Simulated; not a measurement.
**Run report: CH₅BF₂S, geometry relaxation (part 1 of 2)**

System: CH₅BF₂S.
Method: RKS PBE0-D4/def2-TZVP.

The geometry is a transition state displaced along its imaginary mode. The reaction was set up to form B1–C6 and S2–H5 and to break B1–S2 and H5–C6 (atoms counted from 1 in the order of the input); sticks are drawn by distance alone. Figures and captions count atoms from 1; the log counts them from 0 in places.

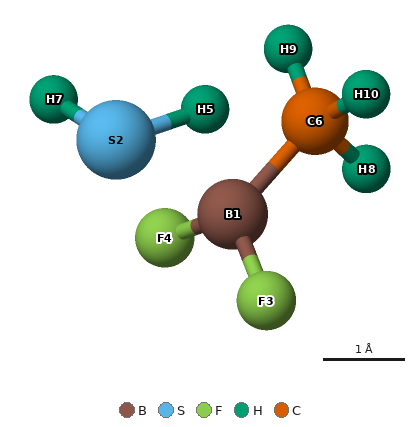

The starting structure (ball-and-stick view, seen at a tilt; atoms are numbered from 1 in the order of the input). Bond lengths as drawn: B–C 1.55 Å, B–F 1.37 Å, C–H 1.10 Å and H–S 1.32 to 1.34 Å.

### Input
```yaml
crystal:
  periodic: [false, false, false]
  atoms:
    - {symbol: B, position_ang: [0.002425, -0.729963, -0.234893]}
    - {symbol: S, position_ang: [1.158341, 0.773948, -1.475621]}
    - {symbol: F, position_ang: [-0.695310, -1.344501, -1.240292]}
    - {symbol: F, position_ang: [1.022862, -1.459768, 0.314828]}
    - {symbol: H, position_ang: [0.277916, 0.825652, -0.496779]}
    - {symbol: C, position_ang: [-0.802719, 0.190026, 0.725211]}
    - {symbol: H, position_ang: [2.188316, 0.778614, -0.615341]}
    - {symbol: H, position_ang: [-1.328600, -0.644128, 1.205304]}
    - {symbol: H, position_ang: [-0.252920, 0.741712, 1.503130]}
    - {symbol: H, position_ang: [-1.570211, 0.868308, 0.314452]}
basis:
  gaussian: {orbitals: def2-TZVP}
hamiltonian: {xc: pbe0, dispersion: d4}
relax: {f_tol: 0.005, max_steps: 200}
```

Hardware: 4 threads of Intel Xeon @ 2.50GHz, 180 GiB of memory available, shared host.

Command:
```bash
dft run in.yaml --threads 4 --pin off --events-out ev --progress --plain --max-ram 9574MiB
```

### Output
```
Functional definition: PBE0
  name "PBE0"
  cite "Adamo & Barone, J. Chem. Phys. 110, 6158 (1999) doi:10.1063/1.478522"
  cite "Perdew, Burke & Ernzerhof, Phys. Rev. Lett. 77, 3865 (1996) doi:10.1103/PhysRevLett.77.3865"
  parent pbe
  parameter a = 0.25
  parameter kappa = 0.804
  parameter beta = 0.06672455060314922
  exchange = (1 - a)*pbe_x(kappa = kappa, mu = beta*pi^2/3) + a*exact_x
  correlation = pbe_c(beta = beta)
1152 factors; their error is unknown
mean field evaluation 1: about -18052.0880 eV, gradient 5.8e1 eV
mean field evaluation 2: about -18049.2584 eV, gradient 6.9e1 eV
mean field evaluation 4: about -18058.5700 eV, gradient 2.6e0 eV
mean field evaluation 8: about -18058.5850 eV, gradient 3.5e-2 eV
mean field evaluation 16: about -18058.6238 eV, gradient 1.8e-4 eV
mean field -18058.62376552 eV, -663.6421828081 hartree, gradient 1.3e-5 eV, S^2 0.000000; 0 other end points of the search recorded, 0 dependent functions left out
the calculation of the forces begins
reference -18058.62379496 eV, -663.6421838901 hartree; 25, 25 occupied and 166, 166 virtual orbitals, 1152 factors
relax step   1: F+E_penalty+E_count = -18058.78447638 eV  Δ(F+E_penalty+E_count) = +0.000e0 eV  max|allowed force component| = 2.217e0 eV/Å  Δτ_max = 0.0000 Å  (28 SCF iters, accepted)
these checks for a lower state are left out or cut short: starts, cluster_reference, orbital_swaps, neighbouring_geometries, increment
1152 factors; their error is unknown
mean field -18059.01832378 eV, -663.6566825566 hartree, gradient 9.0e-6 eV, S^2 0.000000; 0 other end points of the search recorded, 0 dependent functions left out
the calculation of the forces begins
reference -18059.01835342 eV, -663.6566836460 hartree; 25, 25 occupied and 166, 166 virtual orbitals, 1152 factors
relax step   2: F+E_penalty+E_count = -18059.17543108 eV  Δ(F+E_penalty+E_count) = -3.910e-1 eV  max|allowed force component| = 1.985e0 eV/Å  Δτ_max = 0.1309 Å  (30 SCF iters, accepted)
[... from here on the SCF iterations and repeated set-up lines of each step are left out, up to the last step ...]
relax step   3: F+E_penalty+E_count = -18059.51511219 eV  Δ(F+E_penalty+E_count) = -3.397e-1 eV  max|allowed force component| = 8.556e-1 eV/Å  Δτ_max = 0.1965 Å  (35 SCF iters, accepted)
relax step   4: F+E_penalty+E_count = -18059.73075970 eV  Δ(F+E_penalty+E_count) = -2.156e-1 eV  max|allowed force component| = 6.108e-1 eV/Å  Δτ_max = 0.1901 Å  (31 SCF iters, accepted)
relax step   5: F+E_penalty+E_count = -18059.83934373 eV  Δ(F+E_penalty+E_count) = -1.086e-1 eV  max|allowed force component| = 4.304e-1 eV/Å  Δτ_max = 0.1933 Å  (31 SCF iters, accepted)
relax step   6: F+E_penalty+E_count = -18059.86399741 eV  Δ(F+E_penalty+E_count) = -2.465e-2 eV  max|allowed force component| = 4.662e-1 eV/Å  Δτ_max = 0.2000 Å  (30 SCF iters, accepted)
relax step   7: F+E_penalty+E_count = -18059.90022768 eV  Δ(F+E_penalty+E_count) = -3.623e-2 eV  max|allowed force component| = 5.307e-1 eV/Å  Δτ_max = 0.1951 Å  (29 SCF iters, accepted)
relax step   8: F+E_penalty+E_count = -18059.91436387 eV  Δ(F+E_penalty+E_count) = -1.414e-2 eV  max|allowed force component| = 3.615e-1 eV/Å  Δτ_max = 0.0606 Å  (30 SCF iters, accepted)
relax step   9: F+E_penalty+E_count = -18059.92690298 eV  Δ(F+E_penalty+E_count) = -1.254e-2 eV  max|allowed force component| = 2.015e-1 eV/Å  Δτ_max = 0.1539 Å  (30 SCF iters, accepted)
relax step  10: F+E_penalty+E_count = -18059.93236199 eV  Δ(F+E_penalty+E_count) = -5.459e-3 eV  max|allowed force component| = 9.267e-2 eV/Å  Δτ_max = 0.1174 Å  (30 SCF iters, accepted)
relax step  11: F+E_penalty+E_count = -18059.92975373 eV  Δ(F+E_penalty+E_count) = +2.608e-3 eV  max|allowed force component| = 5.013e-1 eV/Å  Δτ_max = 0.1906 Å  (29 SCF iters, rejected (line search))
relax step  12: F+E_penalty+E_count = -18059.93559024 eV  Δ(F+E_penalty+E_count) = -3.228e-3 eV  max|allowed force component| = 2.363e-2 eV/Å  Δτ_max = 0.0953 Å  (30 SCF iters, accepted)
relax step  13: F+E_penalty+E_count = -18059.93609586 eV  Δ(F+E_penalty+E_count) = -5.056e-4 eV  max|allowed force component| = 1.878e-1 eV/Å  Δτ_max = 0.0975 Å  (30 SCF iters, accepted)
relax step  14: F+E_penalty+E_count = -18059.93718723 eV  Δ(F+E_penalty+E_count) = -1.091e-3 eV  max|allowed force component| = 6.951e-2 eV/Å  Δτ_max = 0.0529 Å  (31 SCF iters, accepted)
relax step  15: F+E_penalty+E_count = -18059.93752320 eV  Δ(F+E_penalty+E_count) = -3.360e-4 eV  max|allowed force component| = 6.288e-2 eV/Å  Δτ_max = 0.0278 Å  (31 SCF iters, accepted)
relax step  16: F+E_penalty+E_count = -18059.93816466 eV  Δ(F+E_penalty+E_count) = -6.415e-4 eV  max|allowed force component| = 2.059e-2 eV/Å  Δτ_max = 0.0361 Å  (31 SCF iters, accepted)
relax step  17: F+E_penalty+E_count = -18059.93845491 eV  Δ(F+E_penalty+E_count) = -2.902e-4 eV  max|allowed force component| = 7.406e-3 eV/Å  Δτ_max = 0.0287 Å  (30 SCF iters, accepted)
relax step  18: F+E_penalty+E_count = -18059.93825044 eV  Δ(F+E_penalty+E_count) = +2.045e-4 eV  max|allowed force component| = 1.624e-1 eV/Å  Δτ_max = 0.1157 Å  (30 SCF iters, rejected (line search))
relax step  19: F+E_penalty+E_count = -18059.93326595 eV  Δ(F+E_penalty+E_count) = +5.189e-3 eV  max|allowed force component| = 5.019e-1 eV/Å  Δτ_max = 0.0094 Å  (30 SCF iters, rejected (line search))
relax step  20: F+E_penalty+E_count = -18059.93850279 eV  Δ(F+E_penalty+E_count) = -4.787e-5 eV  max|allowed force component| = 2.738e-3 eV/Å  Δτ_max = 0.0046 Å  (31 SCF iters, accepted)
relax step  21: F+E_penalty+E_count = -18059.93903532 eV  Δ(F+E_penalty+E_count) = -5.325e-4 eV  max|allowed force component| = 1.002e-1 eV/Å  Δτ_max = 0.0979 Å  (30 SCF iters, accepted)
relax step  22: F+E_penalty+E_count = -18059.93953927 eV  Δ(F+E_penalty+E_count) = -5.040e-4 eV  max|allowed force component| = 5.330e-2 eV/Å  Δτ_max = 0.0235 Å  (31 SCF iters, accepted)
relax step  23: F+E_penalty+E_count = -18059.93975419 eV  Δ(F+E_penalty+E_count) = -2.149e-4 eV  max|allowed force component| = 1.464e-1 eV/Å  Δτ_max = 0.0989 Å  (29 SCF iters, accepted)
relax step  24: F+E_penalty+E_count = -18059.94054747 eV  Δ(F+E_penalty+E_count) = -7.933e-4 eV  max|allowed force component| = 1.103e-1 eV/Å  Δτ_max = 0.0352 Å  (30 SCF iters, accepted)
relax step  25: F+E_penalty+E_count = -18059.94144216 eV  Δ(F+E_penalty+E_count) = -8.947e-4 eV  max|allowed force component| = 5.530e-2 eV/Å  Δτ_max = 0.0351 Å  (31 SCF iters, accepted)
relax step  26: F+E_penalty+E_count = -18059.94225688 eV  Δ(F+E_penalty+E_count) = -8.147e-4 eV  max|allowed force component| = 8.955e-2 eV/Å  Δτ_max = 0.0763 Å  (30 SCF iters, accepted)
relax step  27: F+E_penalty+E_count = -18059.94251600 eV  Δ(F+E_penalty+E_count) = -2.591e-4 eV  max|allowed force component| = 1.850e-1 eV/Å  Δτ_max = 0.0797 Å  (30 SCF iters, accepted)
relax step  28: F+E_penalty+E_count = -18059.94378755 eV  Δ(F+E_penalty+E_count) = -1.272e-3 eV  max|allowed force component| = 6.749e-2 eV/Å  Δτ_max = 0.0148 Å  (30 SCF iters, accepted)
relax step  29: F+E_penalty+E_count = -18059.94498837 eV  Δ(F+E_penalty+E_count) = -1.201e-3 eV  max|allowed force component| = 1.166e-2 eV/Å  Δτ_max = 0.0665 Å  (30 SCF iters, accepted)
relax step  30: F+E_penalty+E_count = -18059.93877246 eV  Δ(F+E_penalty+E_count) = +6.216e-3 eV  max|allowed force component| = 4.789e-1 eV/Å  Δτ_max = 0.1951 Å  (30 SCF iters, rejected (line search))
relax step  31: F+E_penalty+E_count = -18059.94233779 eV  Δ(F+E_penalty+E_count) = +2.651e-3 eV  max|allowed force component| = 3.045e-1 eV/Å  Δτ_max = 0.0760 Å  (30 SCF iters, rejected (line search))
relax step  32: F+E_penalty+E_count = -18059.94560704 eV  Δ(F+E_penalty+E_count) = -6.187e-4 eV  max|allowed force component| = 1.182e-2 eV/Å  Δτ_max = 0.0379 Å  (29 SCF iters, accepted)
relax step  33: F+E_penalty+E_count = -18059.94624503 eV  Δ(F+E_penalty+E_count) = -6.380e-4 eV  max|allowed force component| = 1.580e-1 eV/Å  Δτ_max = 0.0976 Å  (30 SCF iters, accepted)
relax step  34: F+E_penalty+E_count = -18059.94753845 eV  Δ(F+E_penalty+E_count) = -1.293e-3 eV  max|allowed force component| = 5.763e-2 eV/Å  Δτ_max = 0.0274 Å  (30 SCF iters, accepted)
relax step  35: F+E_penalty+E_count = -18059.94864563 eV  Δ(F+E_penalty+E_count) = -1.107e-3 eV  max|allowed force component| = 1.388e-1 eV/Å  Δτ_max = 0.0966 Å  (30 SCF iters, accepted)
relax step  36: F+E_penalty+E_count = -18059.94979956 eV  Δ(F+E_penalty+E_count) = -1.154e-3 eV  max|allowed force component| = 1.742e-1 eV/Å  Δτ_max = 0.0858 Å  (30 SCF iters, accepted)
relax step  37: F+E_penalty+E_count = -18059.95129240 eV  Δ(F+E_penalty+E_count) = -1.493e-3 eV  max|allowed force component| = 1.309e-1 eV/Å  Δτ_max = 0.0725 Å  (30 SCF iters, accepted)
relax step  38: F+E_penalty+E_count = -18059.94539250 eV  Δ(F+E_penalty+E_count) = +5.900e-3 eV  max|allowed force component| = 5.414e-1 eV/Å  Δτ_max = 0.1443 Å  (29 SCF iters, rejected (line search))
relax step  39: F+E_penalty+E_count = -18059.95188332 eV  Δ(F+E_penalty+E_count) = -5.909e-4 eV  max|allowed force component| = 1.319e-1 eV/Å  Δτ_max = 0.0722 Å  (30 SCF iters, accepted)
relax step  40: F+E_penalty+E_count = -18059.95232053 eV  Δ(F+E_penalty+E_count) = -4.372e-4 eV  max|allowed force component| = 1.217e-1 eV/Å  Δτ_max = 0.0270 Å  (30 SCF iters, accepted)
relax step  41: F+E_penalty+E_count = -18059.95376718 eV  Δ(F+E_penalty+E_count) = -1.447e-3 eV  max|allowed force component| = 1.903e-1 eV/Å  Δτ_max = 0.0875 Å  (30 SCF iters, accepted)
relax step  42: F+E_penalty+E_count = -18059.95485910 eV  Δ(F+E_penalty+E_count) = -1.092e-3 eV  max|allowed force component| = 7.885e-2 eV/Å  Δτ_max = 0.0172 Å  (30 SCF iters, accepted)
relax step  43: F+E_penalty+E_count = -18059.95586261 eV  Δ(F+E_penalty+E_count) = -1.004e-3 eV  max|allowed force component| = 4.172e-2 eV/Å  Δτ_max = 0.0556 Å  (30 SCF iters, accepted)
relax step  44: F+E_penalty+E_count = -18059.94956868 eV  Δ(F+E_penalty+E_count) = +6.294e-3 eV  max|allowed force component| = 5.504e-1 eV/Å  Δτ_max = 0.1685 Å  (30 SCF iters, rejected (line search))
relax step  45: F+E_penalty+E_count = -18059.95619229 eV  Δ(F+E_penalty+E_count) = -3.297e-4 eV  max|allowed force component| = 3.321e-2 eV/Å  Δτ_max = 0.0213 Å  (30 SCF iters, accepted)
relax step  46: F+E_penalty+E_count = -18059.95640950 eV  Δ(F+E_penalty+E_count) = -2.172e-4 eV  max|allowed force component| = 1.500e-1 eV/Å  Δτ_max = 0.0976 Å  (30 SCF iters, accepted)
relax step  47: F+E_penalty+E_count = -18059.95736539 eV  Δ(F+E_penalty+E_count) = -9.559e-4 eV  max|allowed force component| = 1.273e-1 eV/Å  Δτ_max = 0.0342 Å  (31 SCF iters, accepted)
relax step  48: F+E_penalty+E_count = -18059.95870661 eV  Δ(F+E_penalty+E_count) = -1.341e-3 eV  max|allowed force component| = 2.147e-2 eV/Å  Δτ_max = 0.0512 Å  (30 SCF iters, accepted)
relax step  49: F+E_penalty+E_count = -18059.95922574 eV  Δ(F+E_penalty+E_count) = -5.191e-4 eV  max|allowed force component| = 1.357e-1 eV/Å  Δτ_max = 0.0854 Å  (30 SCF iters, accepted)
relax step  50: F+E_penalty+E_count = -18059.95980934 eV  Δ(F+E_penalty+E_count) = -5.836e-4 eV  max|allowed force component| = 6.429e-2 eV/Å  Δτ_max = 0.0138 Å  (30 SCF iters, accepted)
relax step  51: F+E_penalty+E_count = -18059.96042431 eV  Δ(F+E_penalty+E_count) = -6.150e-4 eV  max|allowed force component| = 9.011e-3 eV/Å  Δτ_max = 0.0418 Å  (30 SCF iters, accepted)
relax step  52: F+E_penalty+E_count = -18059.95514255 eV  Δ(F+E_penalty+E_count) = +5.282e-3 eV  max|allowed force component| = 4.500e-1 eV/Å  Δτ_max = 0.1653 Å  (28 SCF iters, rejected (line search))
relax step  53: F+E_penalty+E_count = -18059.96053633 eV  Δ(F+E_penalty+E_count) = -1.120e-4 eV  max|allowed force component| = 1.016e-2 eV/Å  Δτ_max = 0.0113 Å  (31 SCF iters, accepted)
relax step  54: F+E_penalty+E_count = -18059.96074196 eV  Δ(F+E_penalty+E_count) = -2.056e-4 eV  max|allowed force component| = 1.601e-1 eV/Å  Δτ_max = 0.0980 Å  (30 SCF iters, accepted)
relax step  55: F+E_penalty+E_count = -18059.96142530 eV  Δ(F+E_penalty+E_count) = -6.833e-4 eV  max|allowed force component| = 4.082e-2 eV/Å  Δτ_max = 0.0110 Å  (31 SCF iters, accepted)
relax step  56: F+E_penalty+E_count = -18059.96184375 eV  Δ(F+E_penalty+E_count) = -4.185e-4 eV  max|allowed force component| = 1.268e-2 eV/Å  Δτ_max = 0.0405 Å  (30 SCF iters, accepted)
relax step  57: F+E_penalty+E_count = -18059.96156487 eV  Δ(F+E_penalty+E_count) = +2.789e-4 eV  max|allowed force component| = 1.709e-1 eV/Å  Δτ_max = 0.1028 Å  (30 SCF iters, rejected (line search))
relax step  58: F+E_penalty+E_count = -18059.96190160 eV  Δ(F+E_penalty+E_count) = -5.785e-5 eV  max|allowed force component| = 1.605e-2 eV/Å  Δτ_max = 0.0115 Å  (31 SCF iters, accepted)
relax step  59: F+E_penalty+E_count = -18059.96210373 eV  Δ(F+E_penalty+E_count) = -2.021e-4 eV  max|allowed force component| = 1.189e-1 eV/Å  Δτ_max = 0.0979 Å  (30 SCF iters, accepted)
relax step  60: F+E_penalty+E_count = -18059.96254088 eV  Δ(F+E_penalty+E_count) = -4.371e-4 eV  max|allowed force component| = 4.382e-2 eV/Å  Δτ_max = 0.0157 Å  (30 SCF iters, accepted)
relax step  61: F+E_penalty+E_count = -18059.96279864 eV  Δ(F+E_penalty+E_count) = -2.578e-4 eV  max|allowed force component| = 3.722e-3 eV/Å  Δτ_max = 0.0248 Å  (30 SCF iters, accepted)
relax step  62: F+E_penalty+E_count = -18059.96153492 eV  Δ(F+E_penalty+E_count) = +1.264e-3 eV  max|allowed force component| = 2.145e-1 eV/Å  Δτ_max = 0.1222 Å  (30 SCF iters, rejected (line search))
relax step  63: F+E_penalty+E_count = -18059.96310999 eV  Δ(F+E_penalty+E_count) = -3.113e-4 eV  max|allowed force component| = 3.711e-2 eV/Å  Δτ_max = 0.0596 Å  (30 SCF iters, accepted)
relax step  64: F+E_penalty+E_count = -18059.96306182 eV  Δ(F+E_penalty+E_count) = +4.817e-5 eV  max|allowed force component| = 9.656e-2 eV/Å  Δτ_max = 0.0589 Å  (30 SCF iters, rejected (line search))
relax step  65: F+E_penalty+E_count = -18059.96328852 eV  Δ(F+E_penalty+E_count) = -1.785e-4 eV  max|allowed force component| = 2.090e-2 eV/Å  Δτ_max = 0.0287 Å  (30 SCF iters, accepted)
relax step  66: F+E_penalty+E_count = -18059.96338495 eV  Δ(F+E_penalty+E_count) = -9.643e-5 eV  max|allowed force component| = 5.209e-2 eV/Å  Δτ_max = 0.0490 Å  (30 SCF iters, accepted)
relax step  67: F+E_penalty+E_count = -18059.96330729 eV  Δ(F+E_penalty+E_count) = +7.766e-5 eV  max|allowed force component| = 6.206e-2 eV/Å  Δτ_max = 0.0280 Å  (31 SCF iters, rejected (line search))
relax step  68: F+E_penalty+E_count = -18059.96356121 eV  Δ(F+E_penalty+E_count) = -1.763e-4 eV  max|allowed force component| = 1.479e-2 eV/Å  Δτ_max = 0.0137 Å  (31 SCF iters, accepted)
relax step  69: F+E_penalty+E_count = -18059.96365496 eV  Δ(F+E_penalty+E_count) = -9.375e-5 eV  max|allowed force component| = 1.450e-2 eV/Å  Δτ_max = 0.0291 Å  (30 SCF iters, accepted)
relax step  70: F+E_penalty+E_count = -18059.96357289 eV  Δ(F+E_penalty+E_count) = +8.207e-5 eV  max|allowed force component| = 7.399e-2 eV/Å  Δτ_max = 0.0546 Å  (30 SCF iters, rejected (line search))
relax step  71: F+E_penalty+E_count = -18059.96374183 eV  Δ(F+E_penalty+E_count) = -8.686e-5 eV  max|allowed force component| = 1.041e-2 eV/Å  Δτ_max = 0.0268 Å  (30 SCF iters, accepted)
relax step  72: F+E_penalty+E_count = -18059.96378291 eV  Δ(F+E_penalty+E_count) = -4.109e-5 eV  max|allowed force component| = 2.297e-2 eV/Å  Δτ_max = 0.0276 Å  (30 SCF iters, accepted)
relax step  73: F+E_penalty+E_count = -18059.96381022 eV  Δ(F+E_penalty+E_count) = -2.731e-5 eV  max|allowed force component| = 1.642e-2 eV/Å  Δτ_max = 0.0133 Å  (30 SCF iters, accepted)
relax step  74: F+E_penalty+E_count = -18059.96383199 eV  Δ(F+E_penalty+E_count) = -2.177e-5 eV  max|allowed force component| = 2.465e-2 eV/Å  Δτ_max = 0.0390 Å  (30 SCF iters, accepted)
relax step  75: F+E_penalty+E_count = -18059.96382317 eV  Δ(F+E_penalty+E_count) = +8.818e-6 eV  max|allowed force component| = 2.434e-2 eV/Å  Δτ_max = 0.0083 Å  (31 SCF iters, rejected (line search))
relax step  76: F+E_penalty+E_count = -18059.96386240 eV  Δ(F+E_penalty+E_count) = -3.041e-5 eV  max|allowed force component| = 9.772e-3 eV/Å  Δτ_max = 0.0038 Å  (32 SCF iters, accepted)
relax step  77: F+E_penalty+E_count = -18059.96386814 eV  Δ(F+E_penalty+E_count) = -5.742e-6 eV  max|allowed force component| = 6.923e-3 eV/Å  Δτ_max = 0.0042 Å  (32 SCF iters, accepted)
relax step  78: F+E_penalty+E_count = -18059.96387217 eV  Δ(F+E_penalty+E_count) = -4.025e-6 eV  max|allowed force component| = 2.527e-3 eV/Å  Δτ_max = 0.0065 Å  (31 SCF iters, accepted)
these checks for a lower state are left out or cut short: starts, cluster_reference, orbital_swaps, neighbouring_geometries, increment
1152 factors; their error is unknown
mean field -18059.82259245 eV, -663.6862388852 hartree, gradient 1.8e-5 eV, S^2 0.000000; 0 other end points of the search recorded, 0 dependent functions left out
the calculation of the forces begins
reference -18059.82262366 eV, -663.6862400319 hartree; 25, 25 occupied and 166, 166 virtual orbitals, 1152 factors
relax step  79: F+E_penalty+E_count = -18059.96387344 eV  Δ(F+E_penalty+E_count) = -1.276e-6 eV  max|allowed force component| = 2.683e-3 eV/Å  Δτ_max = 0.0051 Å  (31 SCF iters, accepted)
1152 factors; their error is unknown
mean field evaluation 576: about -18059.8225 eV, gradient 2.9e-1 eV
```

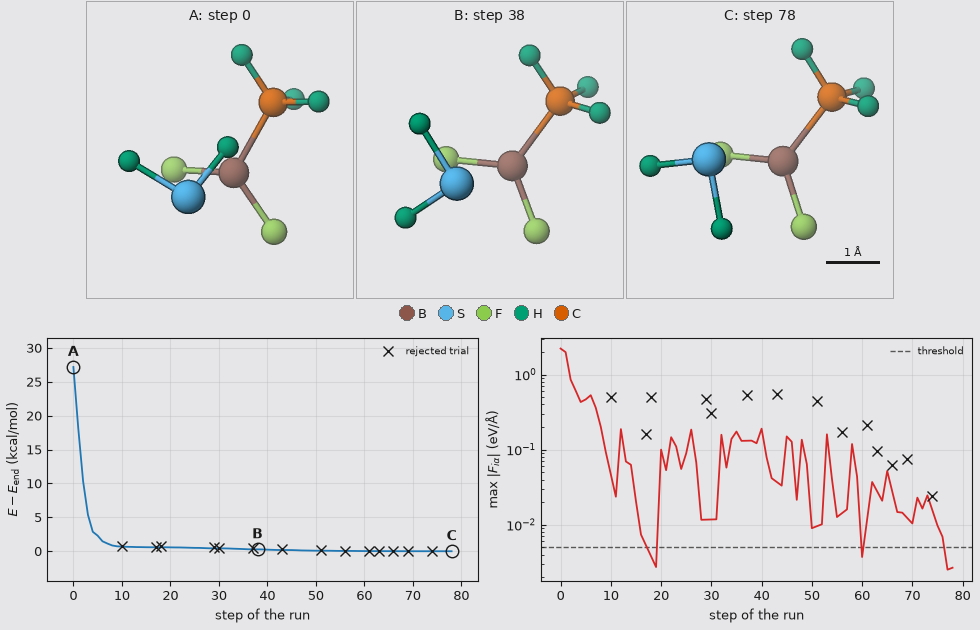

Frames of the relaxation (ball-and-stick view, seen at a tilt) above the curves, on which the letters mark them (the first geometry is step 0 here and step 1 in the log).

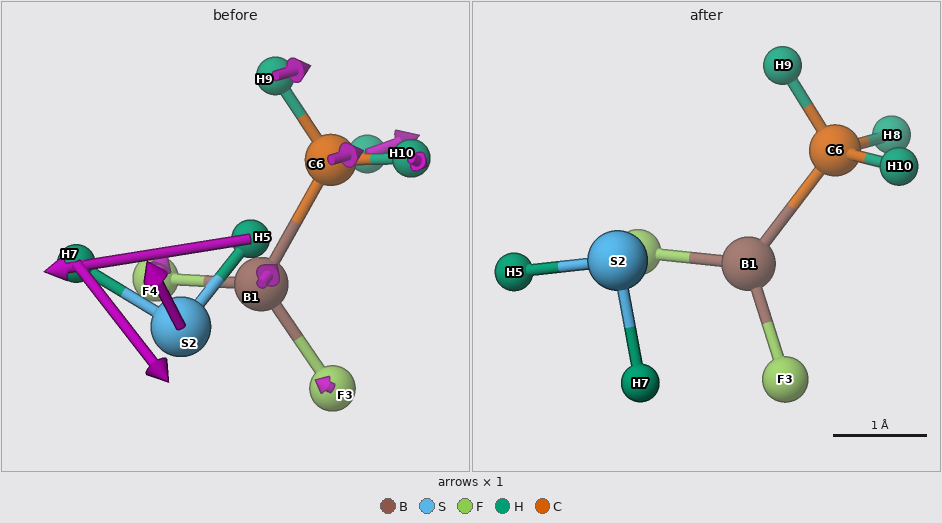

Before (left) and after (right) the relaxation, at one scale (ball-and-stick view, seen at a tilt). The pink arrows give the displacements, at true length. After 78 geometry steps the energy has fallen by 27.2 kcal/mol. Largest force component: 2.2 eV/Å at the start, 0.0027 eV/Å at the end. The line search rejected the trial steps at points 10, 17, 18, 29, 30, 37, 43, 51 and more (counted from 0) and went back. The atom that moves furthest after the best rigid fit is H5 (2.28 Å). By element the largest moves are H 2.28 Å, S 0.93 Å, C 0.50 Å, B 0.42 Å, F 0.33 Å. Among the contacts that change: B1–F3 1.369 → 1.327 Å, S2–H5 1.318 → 1.342 Å, C6–H10 1.104 → 1.090 Å. Among the angles that change: B1–C6–H8 93.9° → 108.9°, B1–C6–H10 119.6° → 111.9°, B1–C6–H9 118.3° → 111.9°. (Atoms are counted from 1 in the order of the input.)

Cost: the PBE0-D4/def2-TZVP run behind this (10 atoms in its input) took 6.3 min (wall time) on 4 threads of Intel Xeon at 2.5 GHz. The machine was shared with other jobs. The program was a development build.
